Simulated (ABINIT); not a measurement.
## A GW run on BaTiO3 (P4mm) in ABINIT, with inputs changed

A base run on BaTiO3 (P4mm), then changed inputs.

Main program and level: ABINIT 10.8.3; LDA and many-body steps on it, plane waves.

The database entry behind the starting cell differs from later determinations by our own check (c/a about 0.6 % short), so it need not match the best structure at ambient conditions.

### 1. Starting point

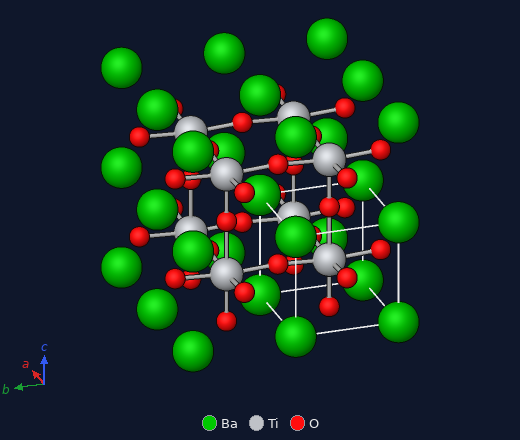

The cell as given, from a free direction (barium green, titanium light grey, oxygen red). 2×2×2 cells are drawn. Some periodic images of atoms are drawn too.

The cell and positions come from the Crystallography Open Database and are kept as given unless a step says otherwise. Spin-orbit coupling is left out unless a step names it.

### 2. Screening, 4×4×4 mesh, 81 bands, screening to 108.8 eV

This step: ABINIT 10.8.3; RPA screening on LDA, plane waves, norm-conserving pseudopotentials.

The RPA dielectric matrix is built and inverted for each q.

run.abi reads:

```
acell 3*1.0 Angstrom
rprim 
  3.999800000000 0.000000000000 0.000000000000
  0.000000000000 3.999800000000 0.000000000000
  0.000000000000 0.000000000000 4.018000000000
ntypat 3
znucl 56 22 8
natom 5
typat 1 2 3 3 3
xred 
  0.000000000000 0.000000000000 0.000000000000
  0.500000000000 0.500000000000 0.490000000000
  0.500000000000 0.500000000000 0.019000000000
  0.500000000000 0.000000000000 0.517000000000
  0.000000000000 0.500000000000 0.517000000000
pp_dirpath "pseudos"
pseudos "Ba.upf, Ti.upf, O.upf"
ecut 38
ngkpt 4 4 4
nshiftk 1
shiftk 0 0 0
kptopt 1
chksymbreak 0
istwfk *1
occopt 1
irdwfk 1
optdriver 3
nband 81
ecuteps 4
inclvkb 2
awtr 1
symchi 1
indata_prefix "in"
outdata_prefix "out"
tmpdata_prefix "tmp"
```

Run with:

```sh
$ OMP_NUM_THREADS=1 mpirun -n 8 abinit run.abi > log
```

Log:

```text
.Version 10.8.3 of ABINIT. v10.8.2 released Aug 2026.

 Symmetries : space group P4 m m (# 99); Bravais tP (primitive tetrag.)
[... echo of the input left out ...]
== DATASET  1 ==================================================================
-   mpi_nproc: 8, omp_nthreads: 1 (-1 if OMP is not activated)

--- !DatasetInfo
iteration_state: {dtset: 1, }
dimensions: {natom: 5, nkpt: 18, mband: 81, nsppol: 1, nspinor: 1, nspden: 1, mpw: 4929, }
cutoff_energies: {ecut:  38.0, pawecutdg:  -1.0, }
electrons: {nelect:   4.00000000E+01, charge:   0.00000000E+00, occopt:   1.00000000E+00, tsmear:   1.00000000E-02, }

 SCREENING: Calculation of the susceptibility and dielectric matrices

 Based on a program developped by R.W. Godby, V. Olevano, G. Onida, and L. Reining.
 Incorporated in ABINIT by V. Olevano, G.-M. Rignanese, and M. Torrent.
.Using double precision arithmetic ; gwpc =  8

[... cell and pseudopotentials left out ...]
--------------------------------------------------------------------------------

 ==== K-mesh for the wavefunctions ====
 Number of points in the irreducible wedge :    18
[... list of points left out ...]
 Together with  8 symmetry operations and time-reversal symmetry
 yields    64 points in the full Brillouin Zone.

 ==== Q-mesh for the screening function ====
 Number of points in the irreducible wedge :    18
[... list of points left out ...]
 Together with  8 symmetry operations and time-reversal symmetry
 yields    64 points in the full Brillouin Zone.

 setmesh: FFT mesh size selected  =    27x   27x   27
          total number of points  =        19683

 vcoul_init : cutoff-mode = AUXILIARY_FUNCTION
 q-points for optical limit:   1
     1)      0.000010    0.000020    0.000030

- screening: taking advantage of time-reversal symmetry
- Maximum band index for partially occupied states nbvw = 20
- Remaining bands to be divided among processors   nbcw = 61
- Number of bands treated by each node ~7

 Number of electrons calculated from density =   40.0000; Expected =   40.0000
 average of density, n =  0.092210
 r_s =    1.3731
 omega_plasma =   29.2917 [eV]

 calculating chi0 at frequencies [eV] :
  1    0.000000E+00    0.000000E+00
  2    0.000000E+00    2.929166E+01

--------------------------------------------------------------------------------
  q-point number  1        q = ( 0.000000, 0.000000, 0.000000) [r.l.u.]
--------------------------------------------------------------------------------
[... chi0 elements left out ...]
 For q-point:  0.000010 0.000020 0.000030
  dielectric constant =   6.3668
  dielectric constant without local fields =   6.9162

  Average fulfillment of the sum rule on Im[epsilon] for q-point    1 :     52.43  [%]
[... wings left out ...]
  q-point number  2        q = ( 0.250000, 0.000000, 0.000000) [r.l.u.]
--------------------------------------------------------------------------------
[... chi0 elements left out ...]
  Average fulfillment of the sum rule on Im[epsilon] for q-point    2 :     68.20  [%]

 [... 16 further q-points ...]
```

Wall time 39 s (8 MPI ranks of Arm Neoverse V2, shared host); peak memory 2.2 GiB; 5.2 min of CPU time.

This step gave:

* ε∞ with local fields, on this mesh, along the program's q direction: 6.367
* the same without local fields: 6.916
* plasma frequency: 29.29 eV
* plane waves in the screening matrix: 171

Local fields lower ε∞ by 8 %. On a Γ-centred mesh this coarse the value itself is usually too large, while a short band sum pulls it down.

### 3. Base

The self-energy is evaluated for the states that the input lists, and the levels follow from it, in one-shot runs by the linearised quasiparticle equation.

This step: G0W0 on LDA, plane waves, norm-conserving pseudopotentials.

Edit run.abi of step 2 so:

```diff
@@ -26,8 +26,17 @@
 irdwfk 1
-optdriver 3
+optdriver 4
 nband 81
+gwcalctyp 0
+ecutsigx 38
+symsigma 1
+nkptgw 2
+kptgw 
+  0.5000000000 0.5000000000 0.5000000000
+  0.0000000000 0.0000000000 0.0000000000
+bdgw 
+  18 23
+  19 23
 ecuteps 4
-inclvkb 2
-awtr 1
-symchi 1
+irdscr 1
+ppmodel 1
 indata_prefix "in"
```

Log:

```text
.Version 10.8.3 of ABINIT. v10.8.2 released Aug 2026.

 Symmetries : space group P4 m m (# 99); Bravais tP (primitive tetrag.)
[... echo of the input left out ...]
== DATASET  1 ==================================================================
-   mpi_nproc: 8, omp_nthreads: 1 (-1 if OMP is not activated)

--- !DatasetInfo
iteration_state: {dtset: 1, }
dimensions: {natom: 5, nkpt: 18, mband: 81, nsppol: 1, nspinor: 1, nspden: 1, mpw: 4929, }
cutoff_energies: {ecut:  38.0, pawecutdg:  -1.0, }
electrons: {nelect:   4.00000000E+01, charge:   0.00000000E+00, occopt:   1.00000000E+00, tsmear:   1.00000000E-02, }

 SIGMA: Calculation of the GW corrections

 Based on a program developped by R.W. Godby, V. Olevano, G. Onida, and L. Reining.
 Incorporated in ABINIT by V. Olevano, G.-M. Rignanese, and M. Torrent.
.Using double precision arithmetic ; gwpc =  8

[... cell and pseudopotentials left out ...]
--------------------------------------------------------------------------------

 ==== K-mesh for the wavefunctions ====
 Number of points in the irreducible wedge :    18
[... list of points left out ...]
 Together with  8 symmetry operations and time-reversal symmetry
 yields    64 points in the full Brillouin Zone.

 ==== Q-mesh for screening function ====
 Number of points in the irreducible wedge :    18
[... list of points left out ...]
 Together with  8 symmetry operations and time-reversal symmetry
 yields    64 points in the full Brillouin Zone.

 vcoul_init : cutoff-mode = AUXILIARY_FUNCTION
 q-points for optical limit:   1
     1)      0.000010    0.000020    0.000030
 setmesh: FFT mesh size selected  =    45x   45x   45
          total number of points  =        91125

 Number of electrons calculated from density =   40.0000; Expected =   40.0000
 average of density, n =  0.092210
 r_s =    1.3731
 omega_plasma =   29.2917 [eV]

 === KS Band Gaps ===
  >>>> For spin  1
   Minimum direct gap =   2.0230 [eV], located at k-point      :   0.0000  0.0000  0.0000
   Fundamental gap    =   1.7422 [eV], Top of valence bands at :   0.5000  0.5000  0.5000
                                       Bottom of conduction at :   0.0000  0.0000  0.0000
 SIGMA fundamental parameters:
 PLASMON POLE MODEL  1
 number of plane-waves for SigmaX                 4929
 number of plane-waves for SigmaC and W            171
 number of plane-waves for wavefunctions          4929
 number of bands                                    81
 number of independent spin polarizations            1
 number of spinorial components                      1
 number of k-points in IBZ                          18
 number of q-points in IBZ                          18
 number of symmetry operations                       8
 number of k-points in BZ                           64
 number of q-points in BZ                           64
 number of frequencies for dSigma/dE                 9
 frequency step for dSigma/dE [eV]                0.25
 number of omega for Sigma on real axis              0
 max omega for Sigma on real axis  [eV]           0.00
 zcut for avoiding poles [eV]                     0.10

 EPSILON^-1 parameters (SCR file):
 dimension of the eps^-1 matrix on file            171
 dimension of the eps^-1 matrix used               171
 number of plane-waves for wavefunctions          4929
 number of bands                                    81
 number of q-points in IBZ                          18
 number of frequencies                               2
 number of real frequencies                          1
 number of imag frequencies                          1

 matrix elements of self-energy operator (all in [eV])

 Perturbative Calculation

--- !SelfEnergy_ee
iteration_state: {dtset: 1, }
kpoint     : [   0.500,    0.500,    0.500, ]
spin       : 1
KS_gap     :    4.199
QP_gap     :    6.071
Delta_QP_KS:    1.872
data: !SigmaeeData |
     Band     E0 <VxcDFT>   SigX SigC(E0)      Z dSigC/dE  Sig(E)    E-E0       E
       18   6.194 -19.723 -24.888   5.222   0.764  -0.309 -19.679   0.043   6.237
       19   6.194 -19.723 -24.888   5.222   0.764  -0.309 -19.679   0.043   6.237
       20   6.277 -19.742 -24.920   5.255   0.763  -0.310 -19.683   0.058   6.336
       21  10.477 -21.652 -13.147  -5.923   0.748  -0.337 -19.721   1.930  12.407
       22  10.477 -21.651 -13.147  -5.923   0.748  -0.337 -19.721   1.930  12.407
       23  10.477 -21.651 -13.147  -5.923   0.748  -0.337 -19.721   1.930  12.407

--- !SelfEnergy_ee
iteration_state: {dtset: 1, }
kpoint     : [   0.000,    0.000,    0.000, ]
spin       : 1
KS_gap     :    2.023
QP_gap     :    3.726
Delta_QP_KS:    1.703
data: !SigmaeeData |
     Band     E0 <VxcDFT>   SigX SigC(E0)      Z dSigC/dE  Sig(E)    E-E0       E
       19   5.996 -19.835 -24.485   4.730   0.769  -0.301 -19.774   0.061   6.058
       20   5.996 -19.835 -24.485   4.730   0.769  -0.301 -19.774   0.061   6.058
       21   8.019 -18.773 -11.360  -5.153   0.781  -0.281 -17.009   1.764   9.784
       22   8.239 -18.944 -11.874  -4.832   0.780  -0.282 -17.199   1.745   9.984
       23   8.239 -18.944 -11.874  -4.832   0.780  -0.282 -17.199   1.745   9.984

== END DATASET(S) ==============================================================
================================================================================

 -outvars: echo values of variables after computation  --------
           etotal      0.0000000000E+00
            nband          81
             nkpt          18
          spgroup          99
 [... the other variables as echoed above ...]

 Calculation completed.
```

Wall time 6.2 s (8 MPI ranks); peak memory 1.7 GiB.

This step gave:

* G0W0 gap on the points computed: 3.448 eV
* starting gap on the mesh: 1.742 eV
* k of the valence top: 0.5, 0.5, 0.5
* k of the conduction bottom: 0, 0, 0
* Z at the valence top: 0.763
* Z at the conduction bottom: 0.781
* least direct G0W0 gap on the computed points: 3.726 eV

The gap on the mesh goes from 1.74 eV to 3.45 eV, a correction of +1.71 eV.

### 4. Scissors in G

Edit run.abi of step 3 so:

```diff
@@ -41,2 +41,3 @@
 ppmodel 1
+mbpt_sciss 0.5 eV
 indata_prefix "in"
```

Log:

```text
.Version 10.8.3 of ABINIT. v10.8.2 released Aug 2026.

 Symmetries : space group P4 m m (# 99); Bravais tP (primitive tetrag.)
[... echo of the input left out ...]
== DATASET  1 ==================================================================
-   mpi_nproc: 8, omp_nthreads: 1 (-1 if OMP is not activated)

--- !DatasetInfo
iteration_state: {dtset: 1, }
dimensions: {natom: 5, nkpt: 18, mband: 81, nsppol: 1, nspinor: 1, nspden: 1, mpw: 4929, }
cutoff_energies: {ecut:  38.0, pawecutdg:  -1.0, }
electrons: {nelect:   4.00000000E+01, charge:   0.00000000E+00, occopt:   1.00000000E+00, tsmear:   1.00000000E-02, }

 SIGMA: Calculation of the GW corrections

 Based on a program developped by R.W. Godby, V. Olevano, G. Onida, and L. Reining.
 Incorporated in ABINIT by V. Olevano, G.-M. Rignanese, and M. Torrent.
.Using double precision arithmetic ; gwpc =  8

[... cell and pseudopotentials left out ...]
--------------------------------------------------------------------------------

 ==== K-mesh for the wavefunctions ====
 Number of points in the irreducible wedge :    18
[... list of points left out ...]
 Together with  8 symmetry operations and time-reversal symmetry
 yields    64 points in the full Brillouin Zone.

 ==== Q-mesh for screening function ====
 Number of points in the irreducible wedge :    18
[... list of points left out ...]
 Together with  8 symmetry operations and time-reversal symmetry
 yields    64 points in the full Brillouin Zone.

 vcoul_init : cutoff-mode = AUXILIARY_FUNCTION
 q-points for optical limit:   1
     1)      0.000010    0.000020    0.000030
 setmesh: FFT mesh size selected  =    45x   45x   45
          total number of points  =        91125

 Number of electrons calculated from density =   40.0000; Expected =   40.0000
[...]
max omega for Sigma on real axis  [eV]           0.00
 zcut for avoiding poles [eV]                     0.10
 scissor energy [eV]                              0.50

 EPSILON^-1 parameters (SCR file):
 dimension of the eps^-1 matrix on file            171
 dimension of the eps^-1 matrix used               171
 number of plane-waves for wavefunctions          4929
 number of bands                                    81
 number of q-points in IBZ                          18
 number of frequencies                               2
 number of real frequencies                          1
 number of imag frequencies                          1

 matrix elements of self-energy operator (all in [eV])

 Perturbative Calculation

--- !SelfEnergy_ee
iteration_state: {dtset: 1, }
kpoint     : [   0.500,    0.500,    0.500, ]
spin       : 1
KS_gap     :    4.199
QP_gap     :    6.167
Delta_QP_KS:    1.968
data: !SigmaeeData |
     Band     E0 <VxcDFT>   SigX SigC(E0)      Z dSigC/dE  Sig(E)    E-E0       E
       18   6.194 -19.723 -24.888   5.244   0.764  -0.308 -19.662   0.060   6.255
       19   6.194 -19.723 -24.888   5.244   0.764  -0.308 -19.662   0.060   6.255
       20   6.277 -19.742 -24.920   5.277   0.764  -0.309 -19.666   0.075   6.353
[...]
--- !SelfEnergy_ee
iteration_state: {dtset: 1, }
kpoint     : [   0.000,    0.000,    0.000, ]
spin       : 1
KS_gap     :    2.023
QP_gap     :    3.803
Delta_QP_KS:    1.780
data: !SigmaeeData |
     Band     E0 <VxcDFT>   SigX SigC(E0)      Z dSigC/dE  Sig(E)    E-E0       E
[...]
22   8.239 -18.944 -11.874  -4.853   0.781  -0.281 -17.104   1.840  10.079
       23   8.239 -18.944 -11.874  -4.853   0.781  -0.281 -17.104   1.840  10.079

== END DATASET(S) ==============================================================
================================================================================

 -outvars: echo values of variables after computation  --------
           etotal      0.0000000000E+00
            nband          81
             nkpt          18
          spgroup          99
 [... the other variables as echoed above ...]

 Calculation completed.
```

Elapsed: 6.2 s, on 8 MPI ranks; peak memory 1.7 GiB.

This step gave:

* G0W0 gap on the points computed: 3.527 eV
* starting gap on the mesh: 1.742 eV
* k of the valence top: 0.5, 0.5, 0.5
* k of the conduction bottom: 0, 0, 0
* Z at the valence top: 0.764
* Z at the conduction bottom: 0.781
* least direct G0W0 gap on the computed points: 3.803 eV

### 5. Fewer bands in the self-energy

Edit run.abi of step 4 so:

```diff
@@ -27,3 +27,3 @@
 optdriver 4
-nband 81
+nband 30
 gwcalctyp 0
@@ -41,3 +41,2 @@
 ppmodel 1
-mbpt_sciss 0.5 eV
 indata_prefix "in"
```

Log:

```text
.Version 10.8.3 of ABINIT. v10.8.2 released Aug 2026.

 Symmetries : space group P4 m m (# 99); Bravais tP (primitive tetrag.)
[... echo of the input left out ...]
== DATASET  1 ==================================================================
-   mpi_nproc: 8, omp_nthreads: 1 (-1 if OMP is not activated)

--- !DatasetInfo
iteration_state: {dtset: 1, }
dimensions: {natom: 5, nkpt: 18, mband: 30, nsppol: 1, nspinor: 1, nspden: 1, mpw: 4929, }
cutoff_energies: {ecut:  38.0, pawecutdg:  -1.0, }
electrons: {nelect:   4.00000000E+01, charge:   0.00000000E+00, occopt:   1.00000000E+00, tsmear:   1.00000000E-02, }

 SIGMA: Calculation of the GW corrections

 Based on a program developped by R.W. Godby, V. Olevano, G. Onida, and L. Reining.
 Incorporated in ABINIT by V. Olevano, G.-M. Rignanese, and M. Torrent.
.Using double precision arithmetic ; gwpc =  8

[... cell and pseudopotentials left out ...]
--------------------------------------------------------------------------------

 ==== K-mesh for the wavefunctions ====
 Number of points in the irreducible wedge :    18
[... list of points left out ...]
 Together with  8 symmetry operations and time-reversal symmetry
 yields    64 points in the full Brillouin Zone.

 ==== Q-mesh for screening function ====
 Number of points in the irreducible wedge :    18
[... list of points left out ...]
 Together with  8 symmetry operations and time-reversal symmetry
 yields    64 points in the full Brillouin Zone.

 vcoul_init : cutoff-mode = AUXILIARY_FUNCTION
 q-points for optical limit:   1
     1)      0.000010    0.000020    0.000030
 setmesh: FFT mesh size selected  =    45x   45x   45
          total number of points  =        91125

 Number of electrons calculated from density =   40.0000; Expected =   40.0000
[...]
number of omega for Sigma on real axis              0
 max omega for Sigma on real axis  [eV]           0.00
 zcut for avoiding poles [eV]                     0.10

 EPSILON^-1 parameters (SCR file):
 dimension of the eps^-1 matrix on file            171
 dimension of the eps^-1 matrix used               171
 number of plane-waves for wavefunctions          4929
 number of bands                                    81
 number of q-points in IBZ                          18
 number of frequencies                               2
 number of real frequencies                          1
 number of imag frequencies                          1

 matrix elements of self-energy operator (all in [eV])

 Perturbative Calculation

--- !SelfEnergy_ee
iteration_state: {dtset: 1, }
kpoint     : [   0.500,    0.500,    0.500, ]
spin       : 1
KS_gap     :    4.199
QP_gap     :    6.027
Delta_QP_KS:    1.828
data: !SigmaeeData |
     Band     E0 <VxcDFT>   SigX SigC(E0)      Z dSigC/dE  Sig(E)    E-E0       E
       18   6.194 -19.723 -24.888   6.234   0.775  -0.290 -18.894   0.829   7.023
       19   6.194 -19.723 -24.888   6.234   0.775  -0.290 -18.894   0.829   7.023
       20   6.277 -19.742 -24.920   6.274   0.775  -0.291 -18.893   0.848   7.126
[...]
--- !SelfEnergy_ee
iteration_state: {dtset: 1, }
kpoint     : [   0.000,    0.000,    0.000, ]
spin       : 1
KS_gap     :    2.023
QP_gap     :    3.599
Delta_QP_KS:    1.576
data: !SigmaeeData |
     Band     E0 <VxcDFT>   SigX SigC(E0)      Z dSigC/dE  Sig(E)    E-E0       E
[...]
22   8.239 -18.944 -11.874  -3.949   0.790  -0.265 -16.477   2.466  10.705
       23   8.239 -18.944 -11.874  -3.949   0.790  -0.265 -16.477   2.466  10.705

== END DATASET(S) ==============================================================
================================================================================

 -outvars: echo values of variables after computation  --------
           etotal      0.0000000000E+00
            nband          30
             nkpt          18
          spgroup          99
 [... the other variables as echoed above ...]

 Calculation completed.
```

Wall time 4.4 s (8 MPI ranks); peak memory 1.4 GiB.

Numbers from this step:

| Property | Result |
| --- | --- |
| G0W0 gap on the points computed | 3.348 eV |
| starting gap on the mesh | 1.742 eV |
| k of the valence top | 0.5, 0.5, 0.5 |
| k of the conduction bottom | 0, 0, 0 |
| Z at the valence top | 0.775 |
| Z at the conduction bottom | 0.791 |
| least direct G0W0 gap on the computed points | 3.599 eV |

(Continued in part 2 of 2.)

[Paths, hosts, dates, memory and timing lines, banners, echoed tables and standing remarks are left out of the program output.]

[Logs are printed without paths, hosts, clocks, repeated set-up lines and the standing remarks that a program may print on its own settings, such as how far it seeks lower states.]

[Runs of the session that timed out or met a known fault of the program may be left out.]

[Hosts, paths, dates, database ids (printed as entryN), source tags and the programs' standing remarks are cut or masked in the printed files.]

[G0W0 gaps are taken among the corrected bands and points alone; a level outside them can change the order at an edge.]

[Where the unnamed code stands beside ABINIT at settings called matched, ABINIT's density can come from a denser mesh and the files from another edition; pairs whose starting gaps differed by over 0.03 eV were left out, so agreement reads better than it is.]
